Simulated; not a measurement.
# Band structure of MoS₂, by element

Three layers of MoS₂, a = 3.169 Å in the plane. Calculated with the PBE functional and spin–orbit coupling (a plane-wave cutoff of 420 eV and 12 × 12 × 1 k-points). The size of the dots shows how much of each state lies on each element, as shares of the weight projected on atoms.

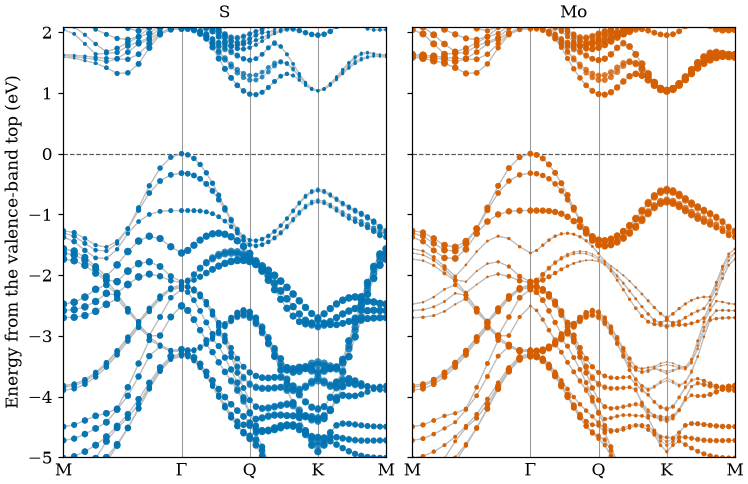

At the valence-band top, at Γ, 55 % of the weight lies on Mo and 45 % on S. At the conduction-band bottom, between Q and K (about 9 % of the way from Q), 59 % of the weight lies on Mo and 41 % on S. Along this path the valence-band top lies at Γ and the conduction-band bottom between Q and K (about 9 % of the way from Q). The gap between them is 0.97 eV and indirect; the smallest vertical gap is 1.61 eV, at K. PBE as a rule gives too small a gap, so the measured one is probably larger.

The run (SCF and bands, PBE+D3(BJ), spin-orbit, MoS2, 9 atoms, k-mesh 12×12×1, cutoff 420 eV) took 11 min on 4 threads of Intel Xeon at 2.50GHz (Skylake/Cascade Lake), shared host.
